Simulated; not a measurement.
**SnH+ (singlet): correlated methods under varied settings at distance Sn1–H2 = 5.905 Å**

What do other methods and options give for SnH+ (singlet) at this geometry, and how long do they take?

Computed with an electronic-structure code, Gaussian basis. Level: the settings change from run to run.

17 further runs of the same task are left out: 15 that didn't finish, 2 set aside as unsound or not needed.

## Step 1: The geometry

The geometry derives from a PBE0/def2-TZVP stationary point (not a proven minimum). One bond is set to the value named and the two fragments are kept rigid. No spin-orbit coupling is included. Elements past krypton take def2 core potentials.

2 atoms, charge 1, spin multiplicity 1.

Atoms are counted from 1 here; the program's logs count them from 0.

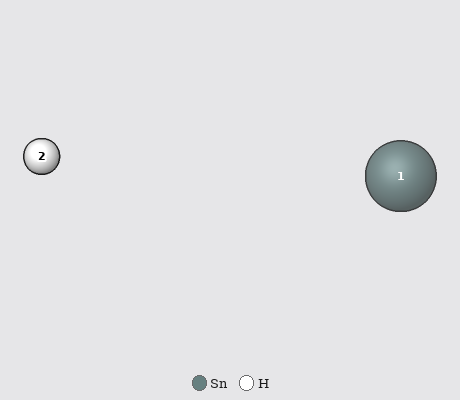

The geometry (tin teal, hydrogen white); atoms are numbered from 1 in the order of the file.

As a file:

```tsv
atom	x (Å)	y (Å)	z (Å)
Sn1	0.0000	0.0000	0.0000
H2	0.0000	0.0000	5.9050
```

## Step 2: FCI/def2-mTZVP

The input, in.yaml:

```yaml
crystal:
  periodic: [false, false, false]
  atoms:
    - {symbol: Sn, position_ang: [0.000000, 0.000000, 0.000000]}
    - {symbol: H, position_ang: [0.000000, 0.000000, 5.905000]}
basis:
  gaussian: {orbitals: def2-mTZVP}
total_charge: 1
correlation: {method: fci, electrons: outside_noble_gas}
output: {forces: true}
```

On the command line:

```bash
dft run in.yaml --threads 1 --pin off --events-out ev --progress --plain --max-ram 2393MiB
```

The log of the run, shortened:

```text
Functional definition: HF
  name "HF"
  cite "Fock, Z. Phys. 61, 126 (1930) doi:10.1007/BF01340294"
  parent pbe
[...]
760 factors; integrals over basis functions are off by at most 2.1e-7 eV
[...]
mean field -5807.26805071 eV, -213.4131645559 hartree, gradient 9.2e-7 eV, S^2 0.000000; 6 other end points of the search recorded, 0 dependent functions left out; unrestricted orbitals would lower it
determinant -5807.26805071 eV, -213.4131645559 hartree, with singles and doubles -5811.95855545 eV, -213.5855374257 hartree
determinant -5807.05976690 eV, -213.4055102672 hartree, with singles and doubles -5811.92327170 eV, -213.5842407720 hartree
determinant -5807.26805071 eV, -213.4131645559 hartree, with singles and doubles -5812.93284147 eV, -213.6213417767 hartree
determinant -5807.05976690 eV, -213.4055102672 hartree, with singles and doubles -5812.92978428 eV, -213.6212294269 hartree
unrestricted determinant -5812.01839164 eV, -213.5877363651 hartree, S^2 1.0103
9 core orbitals not correlated: weight in the atoms' cores, before any rotation towards them, 1.000 or more for the frozen orbitals, at most 0.000 for the correlated occupied ones
reference -5807.26805071 eV, -213.4131645559 hartree; 2, 2 occupied and 28, 28 virtual orbitals, 760 factors
state -5813.16358625 eV, -213.6298214908 hartree
[...]
Total energy: -5813.16358625 eV, -213.6298214908 hartree
Atom 0 at     0.000000     0.000000     0.000000 Å, force    -0.000000     0.000000     0.000889 eV/Å
Atom 1 at     0.000000     0.000000     5.905000 Å, force     0.000000    -0.000000    -0.000889 eV/Å
Dipole moment:    -0.000000     0.000000    -0.115968 e Å
```

Run time: 2.6 s. Hardware: 1 thread of Arm Neoverse V1, shared host.

From the report: 50,753 determinants, symmetry A1.

## Step 3: BCCD on UHF/def2-SVPD

The input, in.yaml:

```yaml
crystal:
  periodic: [false, false, false]
  atoms:
    - {symbol: Sn, position_ang: [0.000000, 0.000000, 0.000000]}
    - {symbol: H, position_ang: [0.000000, 0.000000, 5.905000]}
basis:
  gaussian: {orbitals: def2-SVPD}
total_charge: 1
magnetization: {spin_polarized: true, initial_magnetization: 0}
correlation: {method: bccd, electrons: all}
scf: {omitted_lower_state_checks: [cluster_reference]}
output: {forces: true}
```

Same command.

The log of the run, shortened:

```text
Functional definition: HF
  name "HF"
  cite "Fock, Z. Phys. 61, 126 (1930) doi:10.1007/BF01340294"
  parent pbe
[...]
505 factors; integrals over basis functions are off by at most 3.0e-4 eV
[...]
mean field -5811.91888946 eV, -213.5840797277 hartree, gradient 1.8e-10 eV, S^2 1.010188; 19 other end points of the search recorded, 0 dependent functions left out
reference -5811.91888946 eV, -213.5840797277 hartree; 11, 11 occupied and 29, 29 virtual orbitals, 505 factors
second order -1.79682708 eV of doubles, -0.00000000 eV of singles
cycle   1  -2.03309555 eV  change   -2.4e-1 eV  update   5.3e-2
[...]
cycle   9  -2.17484358 eV  change   5.8e-10 eV  update   1.5e-9
[...]
Total energy: -5814.09373304 eV, -213.6640037550 hartree
Atom 0 at     0.000000     0.000000     0.000000 Å, force     0.000000    -0.000000     0.005299 eV/Å
Atom 1 at     0.000000     0.000000     5.905000 Å, force    -0.000000     0.000000    -0.005299 eV/Å
Dipole moment:     0.000000     0.000000    -0.094915 e Å
Checks for a lower state left out: cluster_reference
```

Wall time 17 s (1 thread of Arm Neoverse V1, shared host); peak memory 0.27 GiB.

From the report: ⟨S²⟩ of the determinant 1.010 (pure singlet: 0.00); correlation -2.1748 eV; largest double amplitude 0.09. The determinant is far from a pure spin state, so its energy mixes those of several spin states (harmless only where they are near-degenerate, as at dissociation).

## Step 4: CCSD(T) on RHF/def2-mTZVP

The input, in.yaml:

```yaml
crystal:
  periodic: [false, false, false]
  atoms:
    - {symbol: Sn, position_ang: [0.000000, 0.000000, 0.000000]}
    - {symbol: H, position_ang: [0.000000, 0.000000, 5.905000]}
basis:
  gaussian: {orbitals: def2-mTZVP}
total_charge: 1
magnetization: {spin_polarized: false}
correlation: {method: ccsd_t, electrons: outside_noble_gas}
accuracy: high
```

Same command.

The log of the run, shortened:

```text
Functional definition: HF
  name "HF"
  cite "Fock, Z. Phys. 61, 126 (1930) doi:10.1007/BF01340294"
  parent pbe
[...]
747 factors; integrals over basis functions are off by at most 3.2e-9 eV
[...]
mean field -5807.26805070 eV, -213.4131645557 hartree, gradient 1.7e-8 eV, S^2 0.000000; 7 other end points of the search recorded, 0 dependent functions left out; unrestricted orbitals would lower it
[...]
determinant -5807.26805070 eV, -213.4131645557 hartree, with singles and doubles -5811.95855721 eV, -213.5855374906 hartree
determinant -5807.05976690 eV, -213.4055102670 hartree, with singles and doubles -5811.92327152 eV, -213.5842407653 hartree
determinant -5804.02103666 eV, -213.2938389906 hartree, with no singles and doubles
determinant -5807.26805070 eV, -213.4131645557 hartree, with singles and doubles -5812.93283912 eV, -213.6213416901 hartree
determinant -5807.05976690 eV, -213.4055102670 hartree, with singles and doubles -5812.92978124 eV, -213.6212293154 hartree
[...]
unrestricted determinant -5812.01841229 eV, -213.5877371240 hartree, S^2 1.0104
9 core orbitals not correlated: weight in the atoms' cores, before any rotation towards them, 1.000 or more for the frozen orbitals, at most 0.000 for the correlated occupied ones
reference -5807.26805070 eV, -213.4131645557 hartree; 2, 2 occupied and 28, 28 virtual orbitals, 747 factors
second order -4.95027788 eV of doubles, -0.00000000 eV of singles
cycle   1  -2.54609342 eV  change    -1.0e0 eV  update   1.7e-1
[...]
cycle  30  -5.66478651 eV  change   2.3e-11 eV  update  1.0e-11
perturbative correction -0.36455085 eV, -0.0133969965 hartree
WARN: the results are in doubt because among natural orbitals full CI differs from the method by +0.111 eV
Total energy: -5813.29738806 eV, -213.6347386167 hartree
In doubt: among natural orbitals full CI differs from the method by +0.111 eV
```

It took 4.5 s on 1 thread of Arm Neoverse V1, shared host.

From the report: correlation -6.0293 eV; T1 0.086; largest double amplitude 0.97. Mind the lines of doubt at the end of the log.

## Step 5: BCCD(T) on RHF/def2-SVPD

The input, in.yaml:

```yaml
crystal:
  periodic: [false, false, false]
  atoms:
    - {symbol: Sn, position_ang: [0.000000, 0.000000, 0.000000]}
    - {symbol: H, position_ang: [0.000000, 0.000000, 5.905000]}
basis:
  gaussian: {orbitals: def2-SVPD}
total_charge: 1
magnetization: {spin_polarized: false}
correlation: {method: bccd_t, electrons: outside_noble_gas}
accuracy: high
output: {forces: true}
```

The command is unchanged.

The log of the run, shortened:

```text
Functional definition: HF
  name "HF"
  cite "Fock, Z. Phys. 61, 126 (1930) doi:10.1007/BF01340294"
  parent pbe
[...]
847 factors; integrals over basis functions are off by at most 2.1e-9 eV
[...]
mean field -5807.16612168 eV, -213.4094187330 hartree, gradient 3.2e-8 eV, S^2 0.000000; 7 other end points of the search recorded, 0 dependent functions left out; unrestricted orbitals would lower it
[...]
determinant -5807.16612168 eV, -213.4094187330 hartree, with singles and doubles -5811.81549266 eV, -213.5802799652 hartree
determinant -5806.95139051 eV, -213.4015275083 hartree, with singles and doubles -5811.75384194 eV, -213.5780143431 hartree
determinant -5806.93045470 eV, -213.4007581315 hartree, with singles and doubles -5811.76429938 eV, -213.5783986470 hartree
determinant -5803.94693841 eV, -213.2911159300 hartree, with no singles and doubles
[...]
unrestricted determinant -5811.91888993 eV, -213.5840797450 hartree, S^2 1.0102
9 core orbitals not correlated: weight in the atoms' cores, before any rotation towards them, 1.000 or more for the frozen orbitals, at most 0.000 for the correlated occupied ones
reference -5807.16612168 eV, -213.4094187330 hartree; 2, 2 occupied and 29, 29 virtual orbitals, 847 factors
second order -4.98881317 eV of doubles, -0.00000000 eV of singles
cycle   1  -5.85739179 eV  change   -2.2e-1 eV  update   1.2e-1
[...]
cycle  25  -5.63520943 eV  change   2.5e-10 eV  update  6.9e-11
perturbative correction -0.33922675 eV, -0.0124663532 hartree
WARN: the results are in doubt because among natural orbitals full CI differs from the method by +0.107 eV
[...]
Total energy: -5813.14055786 eV, -213.6289752131 hartree
Atom 0 at     0.000000     0.000000     0.000000 Å, force     0.000000     0.000000    -0.016400 eV/Å
Atom 1 at     0.000000     0.000000     5.905000 Å, force    -0.000000    -0.000000     0.016400 eV/Å
Dipole moment:     0.000000     0.000000    -0.101348 e Å
In doubt: among natural orbitals full CI differs from the method by +0.107 eV
```

It took 5.5 s on 1 thread of Arm Neoverse V1, shared host.

From the report: correlation -5.9744 eV; largest double amplitude 0.94. The program marks this result as in doubt; its last lines say why.

## Step 6: CCSD(T) on RHF/def2-mTZVP

The input, in.yaml:

```yaml
crystal:
  periodic: [false, false, false]
  atoms:
    - {symbol: Sn, position_ang: [0.000000, 0.000000, 0.000000]}
    - {symbol: H, position_ang: [0.000000, 0.000000, 5.905000]}
basis:
  gaussian: {orbitals: def2-mTZVP}
total_charge: 1
magnetization: {spin_polarized: false}
correlation: {method: ccsd_t, electrons: valence}
output: {forces: true}
```

Launched as before.

The log of the run, shortened:

```text
Functional definition: HF
  name "HF"
  cite "Fock, Z. Phys. 61, 126 (1930) doi:10.1007/BF01340294"
  parent pbe
[...]
467 factors; integrals over basis functions are off by at most 1.9e-4 eV
[...]
mean field -5807.26805967 eV, -213.4131648854 hartree, gradient 1.0e-6 eV, S^2 0.000000; 7 other end points of the search recorded, 0 dependent functions left out; unrestricted orbitals would lower it
determinant -5807.26805967 eV, -213.4131648854 hartree, with singles and doubles -5813.44469585 eV, -213.6401520780 hartree
determinant -5807.05977284 eV, -213.4055104853 hartree, with singles and doubles -5813.40858180 eV, -213.6388249111 hartree
determinant -5804.02103788 eV, -213.2938390353 hartree, with no singles and doubles
determinant -5807.26805967 eV, -213.4131648854 hartree, with singles and doubles -5814.39652340 eV, -213.6751310956 hartree
determinant -5807.05977284 eV, -213.4055104853 hartree, with singles and doubles -5814.39179455 eV, -213.6749573136 hartree
[...]
unrestricted determinant -5812.01839485 eV, -213.5877364831 hartree, S^2 1.0104
4 core orbitals not correlated: weight in the atoms' cores, before any rotation towards them, 1.000 or more for the frozen orbitals, at most 0.000 for the correlated occupied ones
reference -5807.26805967 eV, -213.4131648854 hartree; 7, 7 occupied and 28, 28 virtual orbitals, 467 factors
second order -6.47124444 eV of doubles, -0.00000000 eV of singles
cycle   1  -4.00672710 eV  change    -1.2e0 eV  update   1.7e-1
[...]
cycle  23  -7.12846574 eV  change    1.7e-7 eV  update   2.7e-8
perturbative correction -0.52608432 eV, -0.0193332421 hartree
WARN: these amplitudes may be one of several solutions (largest doubles amplitude 0.95, level shift 10.57 eV)
[...]
Total energy: -5814.92260974 eV, -213.6944644117 hartree
Atom 0 at     0.000000     0.000000     0.000000 Å, force    -0.000000     0.000000    -0.027254 eV/Å
Atom 1 at     0.000000     0.000000     5.905000 Å, force     0.000000     0.000000     0.027254 eV/Å
Dipole moment:     0.000000    -0.000000    -0.048589 e Å
```

Wall time 4.3 s (1 thread of Arm Neoverse V1, shared host).

From the report: correlation -7.6546 eV; T1 0.046; largest double amplitude 0.95. The report flags that the cluster equations may have other roots.

(Part 1 of 2 ends here.)
